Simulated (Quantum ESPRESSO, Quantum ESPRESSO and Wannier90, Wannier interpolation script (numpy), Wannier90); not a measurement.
# FeNi3: Hall response at cheaper and tighter settings

Cheaper and tighter settings are run for FeNi3. Which results move, and what do they cost?

Method: PBE, plane waves, spinors with spin–orbit coupling; Wannier interpolation, in Quantum ESPRESSO and Wannier90.

### 1. Starting point

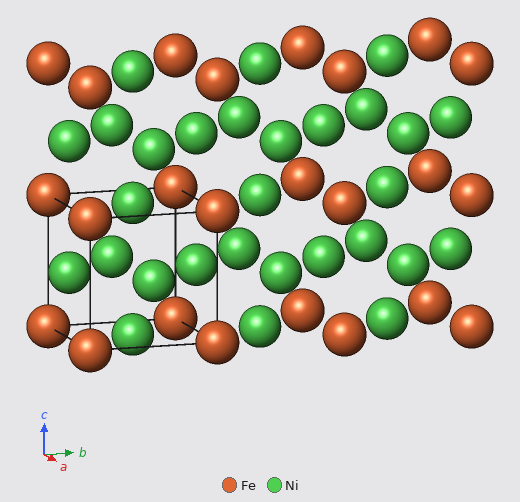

The starting structure, seen slightly off an axis (iron orange, nickel green). 1×3×2 cells are drawn. Some periodic images of atoms are drawn too.

The cell is taken from the Crystallography Open Database. 

### 2. Self-consistent run, Quantum ESPRESSO

Without spin–orbit coupling the anomalous Hall conductivity of a collinear magnet vanishes, so the run uses two-component states. It also sets the energy scale for the windows of the Wannier step. With the coupling on, the direction of the moments lowers the symmetry and decides which components may be finite.

Starting order: parallel moments, majority spin along (0.00, 0.00, 1.00).

Input file scf.in:

```
&control
  calculation = 'scf', prefix = 'w', outdir = './tmp', pseudo_dir = './pseudo'
/
&system
  ibrav = 0, nat = 4, ntyp = 2
  ecutwfc = 74
  occupations = 'smearing', smearing = 'fd', degauss = 0.003675
  nbnd = 107
  noncolin = .true., lspinorb = .true.
  starting_magnetization(1) = 0.262, angle1(1) = 0.0000, angle2(1) = 0.0000
  starting_magnetization(2) = 0.067, angle1(2) = 0.0000, angle2(2) = 0.0000
/
&electrons
  conv_thr = 1e-09, mixing_beta = 0.4, mixing_mode = 'plain', electron_maxstep = 100
/
CELL_PARAMETERS angstrom
 3.54500000 0.00000000 0.00000000
 0.00000000 3.54500000 0.00000000
 0.00000000 0.00000000 3.54500000
ATOMIC_SPECIES
 Fe 1.0 Fe.upf
 Ni 1.0 Ni.upf
ATOMIC_POSITIONS crystal
 Fe 0.00000000 0.00000000 0.00000000
 Ni 0.00000000 0.50000000 0.50000000
 Ni 0.50000000 0.00000000 0.50000000
 Ni 0.50000000 0.50000000 0.00000000
K_POINTS automatic
 5 5 5 0 0 0
```

Run with:

```
> OMP_NUM_THREADS=1 mpirun -n 8 pw.x -nk 8 -in scf.in > scf.out
```

The program printed:

```text
[excerpt: banner, timings and solver notes left out]
Program PWSCF v.7.5 starts
     bravais-lattice index     =            0
     lattice parameter (alat)  =       6.6991  a.u.
     unit-cell volume          =     300.6390 (a.u.)^3
     number of atoms/cell      =            4
     number of atomic types    =            2
     number of electrons       =        70.00
     number of Kohn-Sham states=          107
[...]
Called by *egterg:
     Called by h_psi:
                                        0.00s GPU  (     123 calls)
     General routines
     Parallel routines
=------------------------------------------------------------------------------=
   JOB DONE.
=------------------------------------------------------------------------------=
=------------------------------------------------------------------------------=
   JOB DONE.
=------------------------------------------------------------------------------=
[key lines of the parts left out:]
total magnetization       =     0.00     0.00     4.86 Bohr mag/cell
!    total energy              =   -1257.19605240 Ry
the Fermi energy is    18.6419 ev
convergence has been achieved in  14 iterations
```

Run time: 50 s. Hardware: 8 MPI ranks of Arm Neoverse V2, shared host.

Read from the output:

| Item | Value |
| --- | --- |
| Fermi energy | 18.64 eV |
| magnetization | 0, 0, 4.86 μB |
| absolute magnetization | 5.44 μB |

The run ends ferromagnetic, in the typed pattern.

### 3. States on the Wannier mesh

This interface needs every point of a uniform mesh, without symmetry, and many empty states for the outer window.

Input file nscf.in:

```
&control
  calculation = 'nscf', prefix = 'w', outdir = './tmp', pseudo_dir = './pseudo', verbosity = 'low'
/
&system
  ibrav = 0, nat = 4, ntyp = 2
  ecutwfc = 74
  occupations = 'smearing', smearing = 'fd', degauss = 0.003675
  nbnd = 178
  noncolin = .true., lspinorb = .true.
  starting_magnetization(1) = 0.262, angle1(1) = 0.0000, angle2(1) = 0.0000
  starting_magnetization(2) = 0.067, angle1(2) = 0.0000, angle2(2) = 0.0000
  nosym = .true., noinv = .true.
/
&electrons
  conv_thr = 1e-09, mixing_beta = 0.4, mixing_mode = 'plain', electron_maxstep = 100, diago_full_acc = .true.
/
CELL_PARAMETERS angstrom
 3.54500000 0.00000000 0.00000000
 0.00000000 3.54500000 0.00000000
 0.00000000 0.00000000 3.54500000
ATOMIC_SPECIES
 Fe 1.0 Fe.upf
 Ni 1.0 Ni.upf
ATOMIC_POSITIONS crystal
 Fe 0.00000000 0.00000000 0.00000000
 Ni 0.00000000 0.50000000 0.50000000
 Ni 0.50000000 0.00000000 0.50000000
 Ni 0.50000000 0.50000000 0.00000000
K_POINTS crystal
27
 0.0000000000 0.0000000000 0.0000000000 0.03703704
 0.0000000000 0.0000000000 0.3333333333 0.03703704
 0.0000000000 0.0000000000 0.6666666667 0.03703704
 ... (the rest of the uniform mesh)
```

Run with:

```
> OMP_NUM_THREADS=1 mpirun -n 8 pw.x -nk 8 -in nscf.in > nscf.out
```

The program printed:

```text
[excerpt: banner, timings and solver notes left out]
[banner, memory and clock lines left out]
     bravais-lattice index     =            0
     lattice parameter (alat)  =       6.6991  a.u.
     unit-cell volume          =     300.6390 (a.u.)^3
     number of atoms/cell      =            4
     number of atomic types    =            2
     number of electrons       =        70.00
     number of Kohn-Sham states=          178
     kinetic-energy cutoff     =      74.0000  Ry
     charge density cutoff     =     296.0000  Ry
[...]
58.2373  58.4136  62.3723  62.5283  64.0830  64.3533  64.8605  64.8842
    65.0943  65.1448  65.5971  65.9160  66.0705  66.0868  66.2506  66.2912
    68.0734  68.0748  68.2298  68.2487  68.4153  68.4165  71.2747  71.2817
    71.9526  71.9529  72.0746  72.0752  72.1284  72.4010  74.2258  74.2756
    74.4999  74.5516
     the Fermi energy is    18.8270 ev
     (compare with:    18.6419 eV, computed in scf)
     XML data file, pseudopotentials, collected wavefunctions
                                        0.00s GPU  (     153 calls)
                                        0.00s GPU  (     153 calls)
```

It took 74 s on 8 MPI ranks; 9.9 min of CPU time.

### 4. The interface to Wannier90

Overlaps between neighbouring points give spreads and the position operator; the spin matrices serve the spin current.

Input file pw2wan.in:

```
&inputpp
  outdir = './tmp', prefix = 'w', seedname = 'w'
  write_mmn = .true., write_amn = .true., write_spn = .true., spn_formatted = .true.
/
```

Run with:

```
> OMP_NUM_THREADS=1 mpirun -n 8 pw2wannier90.x -in pw2wan.in > pw2wannier90.out
```

The program printed:

```text
[excerpt: banner, timings and solver notes left out]
[banner, memory and clock lines left out]
     Reading nscf_save data
     ./tmp/w.save/
     IMPORTANT: XC functional enforced from input :
     Exchange-correlation= PBE
                           (   1   4   3   4   0   0   0)
     Any further DFT definition will be discarded
     Please, verify this is what you really want
     Reading collected, re-writing distributed wavefunctions
      Spin CASE ( non-collinear )
  Wannier mode is: standalone
  -----------------
  *** Reading nnkp
  -----------------
[...]
0.000000    0.000000    0.000000  1  1  1    1.000000
[... cut ...]
  *** Compute  A projections
  Number of local k points =       27
  AMN calculated
  ---------------
  *** Compute  M
  ---------------
  Number of local k points =       27
  MMN calculated
  ------------------
  *** Compute  Spin
  ------------------
  Number of local k points =       27
  SPIN calculated
  *** Orbital terms are not computed
  *** SHC terms are not computed
  ----------------
  *** Write bands
  ----------------
  *** Plot info is not printed
  *** Parity info is not printed
  ------------
  *** Stop pp
  ------------
     Internal routines:
     Internal routines:
```

The job ended after 15 s (8 MPI ranks; 2 min of CPU time).

### 5. Wannier90

The subspace is chosen for smoothness across the zone with the frozen states kept; with no localisation steps the functions are the projections of the trial orbitals on that subspace.

Input file w.win:

```
num_wann = 72
num_bands = 146
exclude_bands = 1-32
dis_win_max = 72.63
dis_froz_max = 20.64
dis_num_iter = 40
dis_conv_tol = 1e-7
dis_mix_ratio = 0.8
num_iter = 0
conv_tol = 1e-6
conv_window = 4
num_print_cycles = 50
guiding_centres = true
spinors = true
spn_formatted = true
write_u_matrices = true
begin projections
f=0.000000,0.000000,0.000000:s;p;d
f=0.000000,0.500000,0.500000:s;p;d
f=0.500000,0.000000,0.500000:s;p;d
f=0.500000,0.500000,0.000000:s;p;d
end projections
begin unit_cell_cart
ang
 3.54500000 0.00000000 0.00000000
 0.00000000 3.54500000 0.00000000
 0.00000000 0.00000000 3.54500000
end unit_cell_cart
begin atoms_frac
Fe 0.00000000 0.00000000 0.00000000
Ni 0.00000000 0.50000000 0.50000000
Ni 0.50000000 0.00000000 0.50000000
Ni 0.50000000 0.50000000 0.00000000
end atoms_frac
mp_grid = 3 3 3
begin kpoints
 0.0000000000 0.0000000000 0.0000000000
 0.0000000000 0.0000000000 0.3333333333
 0.0000000000 0.0000000000 0.6666666667
 ... (the rest of the uniform mesh)
end kpoints
```

Run with:

```
> OMP_NUM_THREADS=1 mpirun -n 8 wannier90.x w > wannier90.out
```

The program printed:

```text
[excerpt: banners, tables of k-points and intermediate centres left out]
                                    SYSTEM
                                    ------
                              Lattice Vectors (Ang)
                    a_1     3.545000   0.000000   0.000000
                    a_2     0.000000   3.545000   0.000000
                    a_3     0.000000   0.000000   3.545000
                   Unit Cell Volume:      44.55010  (Ang^3)
                        Reciprocal-Space Vectors (Ang^-1)
                    b_1     1.772408   0.000000   0.000000
[...]
 All done: wannier90 exiting
```

Wannier90's subspace iteration was stopped at its cap, which is common practice; the check of the interpolation is the first test of the model.

Numbers from this step:

| Quantity | Value |
| --- | --- |
| gauge-invariant spread | 35.24 Å² |
| diagonal spread | 2.88e-6 Å² |
| off-diagonal spread | 29.43 Å² |
| total spread | 64.66 Å² |

Interpolated by postw90 (geninterp) along a path through the zone, the model misses the run's bands near the Fermi energy by 41 meV r.m.s. (341 meV at most).

### 6. Interpolation on dense meshes

The Berry curvature peaks sharply where spin–orbit coupling splits states near the Fermi energy, so the sum is repeated on finer meshes, and a temperature smooths the occupation step.

A script takes Wannier90's subspace and gauge as they are, with no iterations of its own, and reads the exact spin matrices. Pairs of states closer than 0.02 eV are damped in the spin and orbital sums (the key broadening serves the optics alone). Meshes are rounded to multiples of the Wannier mesh, and the results are averaged over the point group, which imposes its zeros and equalities. The key l_leaves_out drops the listed p shells from the orbital operator. Vectors are given as (σ_yz, σ_zx, σ_xy). The axis is that of the majority spin, which the programs print as a positive magnetization (up less down electrons); the magnetic moment of electrons points against their spin, so papers that count along it give the other sign.

Input file berry.in:

```
seed = w
model = wannier90
reduce_mesh = true
fermi_energy = 18.64195
temperature = 300
threads = 8
electrons = 38
moments = 0.000 0.000 2.977  -0.000 -0.000 0.691  0.000 -0.000 0.691  -0.000 0.000 0.691
meshes = 21 21 21  48 48 48  72 72 72
outer_window = 9.23 72.63
frozen_window = 9.23 20.64
l_leaves_out = 2 5 8 11  # p shells of the metals
broadening = 0.05
plane = -0.5 -0.5 -0.0  1 0 0  0 1 0
plane_points = 61
node_window = 0.2
node_mesh = 10
```

Run with:

```
> python berry.py berry.in
```

The program printed:

```text
Wannier interpolation of Berry-phase quantities

 bands 146, functions 72, k-points 27 (3 3 3), neighbours 6
 states in the outer window: 138 to 144; frozen: 42 to 45
 subspace: Omega_I = 35.2355 A^2 [...]; least singular value of the projections 2.76e-01; [...]; share on the trial orbitals 0.9769
 total spread 64.6639 A^2
   n      centre (A)                     spread (A^2)
   1    0.0000    0.0000    0.0000     1.5438
   2    0.0000    0.0000    0.0000     1.5402
   3    0.0000    0.0000    0.0000     1.4549
   4    0.0000    0.0000    0.0000     1.4837
   5    0.0000    0.0000    0.0000     1.4549
   6    0.0000    0.0000    0.0000     1.4837
[...]
sums are averaged over 16 operations of the point group (8 with time reversal)
 Fermi level of the model for 38 electrons at 300 K: 18.6197 eV (-22 meV from the typed one)
 model ready after 15 s

 anomalous Hall conductivity at the Fermi level (S/cm)
   mesh            T = 0: yz          zx          xy    |  T: yz          zx          xy       seconds   points summed
   21   21   21          0.0         0.0       147.2  |         0.0         0.0       -80.9      18.5      9261
   48   48   48          0.0         0.0      -103.3  |         0.0         0.0       -97.9      22.2     10935
   72   72   72          0.0         0.0       319.0  |         0.0         0.0        81.5      61.8     31941
 mesh 21 21 21: spin Hall z:xy x:yz y:zx     205.5    1567.3    1669.6; orbital    1231.8    1337.2    1393.7; Nernst   0.000   0.000   0.610
 mesh 48 48 48: spin Hall z:xy x:yz y:zx     222.7    1594.9    1608.0; orbital    1238.8    1334.5    1380.0; Nernst   0.000   0.000  -1.099
 mesh 72 72 72: spin Hall z:xy x:yz y:zx     203.9    1598.5    1624.6; orbital    1242.5    1334.9    1379.1; Nernst   0.000   0.000  -2.014
 largest part removed by the averaging on the shifted mesh 21 21 21 (noise of model and mesh): ahc 199, shc 119, ohc 52

 at the Fermi level, T = 300 K: states below 38.000, density of states 3.369 /eV a cell
 anomalous Nernst conductivity yz zx xy (A/(m K)):     0.000     0.000    -2.014
 plasma energies xx yy zz (eV):    5.853    5.853    5.832
 spin moment of the model (muB):    0.000    0.000    4.946
 orbital moment about the atoms (muB):   0.0000   0.0000   0.1997
 spin Hall conductivity ((hbar/e) S/cm); rows current, columns field
   x         0.0        0.0        0.0
             0.0        0.0     1598.5
             0.0    -1624.6        0.0
   y         0.0        0.0    -1598.5
             0.0        0.0        0.0
          1624.6        0.0        0.0
   z         0.0      203.9        0.0
          -203.9        0.0        0.0
             0.0        0.0        0.0
 orbital (atom-centred) Hall conductivity ((hbar/e) S/cm); rows current, columns field
   x         0.0        0.0        0.0
             0.0        0.0     1334.9
             0.0    -1379.1        0.0
   y         0.0        0.0    -1334.9
             0.0        0.0        0.0
          1379.1        0.0        0.0
   z         0.0     1242.5        0.0
         -1242.5        0.0        0.0
             0.0        0.0        0.0
[...]
curvature map on 61 x 61 points: largest |Omega| x y z (A^2)        0.0        0.0       97.4

 touching points of neighbouring bands within 0.2 eV: 40 found (29 s; the search isn't exhaustive)
    k (fractional)              lower band  E-EF (eV)  Chern number
  -0.4878  -0.4878  -0.4892       37      -0.107 line or unresolved
  -0.4950  -0.4950   0.4264       38      -0.018 line or unresolved
   0.0105  -0.4610   0.0000       39      -0.044 line or unresolved
  -0.4610   0.0105   0.0000       39      -0.044 line or unresolved
   0.0379  -0.0854   0.0000       35       0.084 line or unresolved
  -0.0854   0.0379   0.0000       35       0.084 line or unresolved
   0.4279  -0.4895  -0.4895       38      -0.014 line or unresolved
  -0.4895   0.4279  -0.4895       38      -0.014 line or unresolved
   0.0000   0.0000   0.1172       35      -0.032       -1
   0.0931   0.0000   0.0482       35       0.034 line or unresolved
   0.0000   0.0931   0.0482       35       0.034 line or unresolved
   0.0000   0.0000   0.1100       34      -0.024       +1
  -0.4743  -0.5000  -0.4778       36      -0.192 line or unresolved
  -0.0576   0.5000  -0.0566       39      -0.023 line or unresolved
   0.5000  -0.0576  -0.0566       39      -0.023 line or unresolved
   0.4924   0.3791   0.5000       38       0.084 line or unresolved
   0.3791   0.4924   0.5000       38       0.084 line or unresolved
  -0.4892  -0.4892   0.3983       38       0.077 line or unresolved
   0.4746   0.3367   0.5000       38       0.048 line or unresolved
   0.4999   0.4999  -0.4094       38       0.037 line or unresolved
  -0.4340  -0.4997   0.5000       38      -0.047 line or unresolved
  -0.4997  -0.4340   0.5000       38      -0.047 line or unresolved
   0.4279  -0.4895   0.4895       38      -0.014 line or unresolved
  -0.4895   0.4279   0.4895       38      -0.014 line or unresolved
  -0.4895  -0.4279  -0.4895       38      -0.014 line or unresolved
  -0.4279  -0.4895  -0.4895       38      -0.014 line or unresolved
  -0.1692   0.5000   0.4008       38      -0.191 line or unresolved
   0.5000  -0.1692   0.4008       38      -0.191 line or unresolved
   0.5000   0.5000  -0.4914       41       0.141       +1
  -0.5000  -0.5000   0.3873       37       0.070       -1
  -0.4256   0.0110   0.0000       39       0.012 line or unresolved
   0.0110  -0.4256   0.0000       39       0.012 line or unresolved
   0.5000   0.1655   0.3987       38      -0.199 line or unresolved
   0.1655   0.5000   0.3987       38      -0.199 line or unresolved
   0.4301   0.2197  -0.5000       38      -0.072 line or unresolved
   0.2197   0.4301   0.5000       38      -0.072 line or unresolved
  -0.4565   0.0106   0.0000       39      -0.039 line or unresolved
   0.0106  -0.4565   0.0000       39      -0.039 line or unresolved
  -0.0108  -0.4408   0.0000       39      -0.016 line or unresolved
  -0.4408  -0.0108   0.0000       39      -0.016 line or unresolved

 done after 168 s
```

Wall time 2.8 min (8 threads); peak memory 0.78 GiB.

Counting electrons on the dense mesh moves the Fermi energy by -22 meV from the typed one; the mesh and smearing of the self-consistent run and the miss of the model all enter. All sums of the script use the moved value.

The model follows the run's bands within 1.5 eV of the Fermi energy to 41 meV r.m.s. and 341 meV at worst, inside the 50 and 400 meV that were set as limits.

On the meshes from coarse to fine the Hall conductivity along the spin axis at 300 K reads -81, -98 and 81 S/cm. The last step changes it by about 220 %, so the sum is not converged.

On the meshes from coarse to fine the spin Hall component z:xy at 300 K reads 206, 223 and 204 (hbar/e) S/cm. The last step changes it by about 9 %.

T = 300 K, mesh [72, 72, 72]. The anomalous Hall conductivity, xy by shift of the Fermi energy, zero at the neutral filling:

```tsv
shift of the Fermi energy (eV)	anomalous Hall conductivity, xy (S/cm)
-1.4	-1133
-1.2	-313
-1.0	-2873
-0.8	-1006
-0.6	-1170
-0.4	-243
-0.2	-134
0.0	81.5
0.2	200
0.4	-13503
0.6	-1081
0.8	-542
1.0	62.3
1.2	1334
1.4	-16.9
```

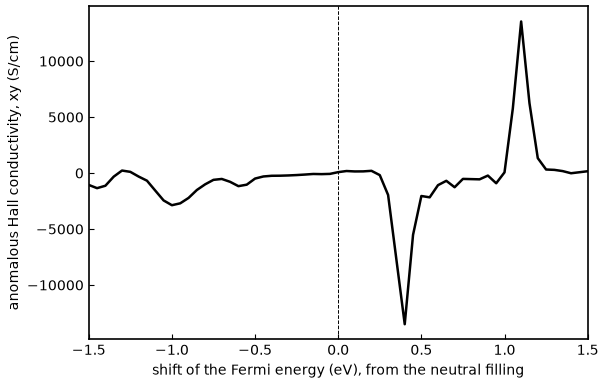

Anomalous Hall conductivity, xy, plotted against shift of the Fermi energy.

T = 300 K, mesh [72, 72, 72]. The spin Hall conductivity, z:xy by shift of the Fermi energy, zero at the neutral filling:

```tsv
shift of the Fermi energy (eV)	spin Hall conductivity, z:xy ((hbar/e) S/cm)
-1.4	-508
-1.2	449
-1.0	1519
-0.8	773
-0.6	221
-0.4	190
-0.2	156
0.0	204
0.2	159
0.4	-37.6
0.6	22.3
0.8	283
1.0	155
1.2	188
1.4	122
```

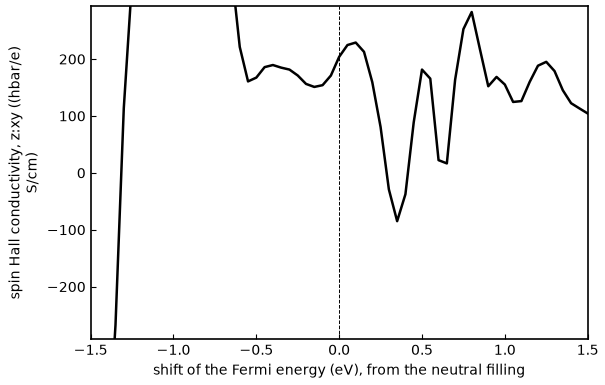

Spin Hall conductivity, z:xy, plotted against shift of the Fermi energy.

(Continued in part 2 of 3.)

[Logs and program files are shortened in this print: banners, set-up blocks, solver, clock and traceback lines can be left out without a mark of their own.]

[Logs are printed without paths, hosts, clocks, repeated set-up lines and the standing remarks that a program may print on its own settings, such as how far it seeks lower states.]

[Hosts, paths, dates, database ids (printed as entryN), source tags and the programs' standing remarks are cut or masked in the printed files.]

[Where a cell is said to come from a database of computed structures, the database is the Materials Project.]

[Lattice constants of own cells that a recipe calls measured were typed without a cited source.]
